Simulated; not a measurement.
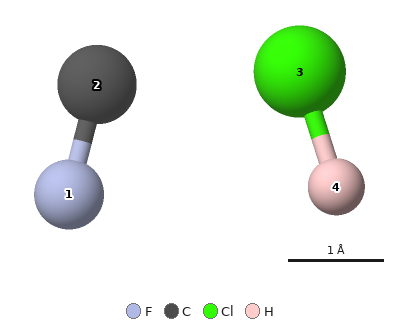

Fig. 1: The structure as given in the input (ball-and-stick view, seen at a tilt; atoms are numbered from 1 in the order of the input). Bond lengths as drawn: Cl–H 1.30 Å and C–F 1.20 Å.

# Single-point calculation, with input and output: CHClF (charge +1)

System: CHClF, charge +1.
Method: RKS B3LYP-D4/def2-TZVPP.

The geometry comes from this level: PBE0-D4/def2-TZVP.

Input file
```yaml
crystal:
  periodic: [false, false, false]
  atoms:
    - {symbol: F, position_ang: [0.125336, -1.129781, 0.481503]}
    - {symbol: C, position_ang: [0.189047, 0.053513, 0.306851]}
    - {symbol: Cl, position_ang: [-1.245720, 0.521516, -1.285413]}
    - {symbol: H, position_ang: [-1.788593, -0.609999, -1.621225]}
basis:
  gaussian: {orbitals: def2-TZVPP}
total_charge: 1
hamiltonian: {xc: {name: B3LYP}, dispersion: d4}
```

Command:
```bash
dft run in.yaml --threads 2 --pin off --events-out ev --progress --plain --max-ram 4352MiB
```

What the program printed
```
Functional definition: B3LYP
  name "B3LYP"
  cite "Stephens, Devlin, Chabalowski & Frisch, J. Phys. Chem. 98, 11623 (1994) doi:10.1021/j100096a001"
  cite "Becke, Phys. Rev. A 38, 3098 (1988) doi:10.1103/PhysRevA.38.3098"
  cite "Lee, Yang & Parr, Phys. Rev. B 37, 785 (1988) doi:10.1103/PhysRevB.37.785"
  cite "Vosko, Wilk & Nusair, Can. J. Phys. 58, 1200 (1980) doi:10.1139/p80-159"
  parameter a0 = 0.2
  parameter ax = 0.72
  parameter ac = 0.81
  exchange = (1 - a0 - ax)*slater_x + ax*b88_x + a0*exact_x
  correlation = (1 - ac)*vwn_rpa_c + ac*lyp_c
708 factors; their error is unknown
mean field evaluation 1: about -16278.1865 eV, gradient 5.8e1 eV
mean field evaluation 2: about -16264.1112 eV, gradient 1.1e2 eV
mean field evaluation 4: about -16282.4449 eV, gradient 3.7e0 eV
mean field evaluation 8: about -16282.5056 eV, gradient 2.1e-1 eV
mean field evaluation 16: about -16282.5056 eV, gradient 3.0e-5 eV
mean field -16282.50564695 eV, -598.3710458468 hartree, gradient 3.0e-5 eV, S^2 0.000000; 0 other end points of the search recorded, 0 dependent functions left out
reference -16282.50584187 eV, -598.3710530098 hartree; 16, 16 occupied and 102, 102 virtual orbitals, 708 factors
Total energy: -16282.57161104 eV, -598.3734699823 hartree
```

Key numbers

```csv
quantity,value
outcome,converged
total energy,−16282.5716 eV
mean-field energy,−16282.5058 eV
dispersion energy,−0.0658 eV
SCF solution under orbital rotations,stable
hardware,"2 threads of Arm Neoverse V2, 23 GiB of memory available, shared host"
wall time,0.8 s (CPU time 1.4 s)
peak memory,0.16 GiB
```
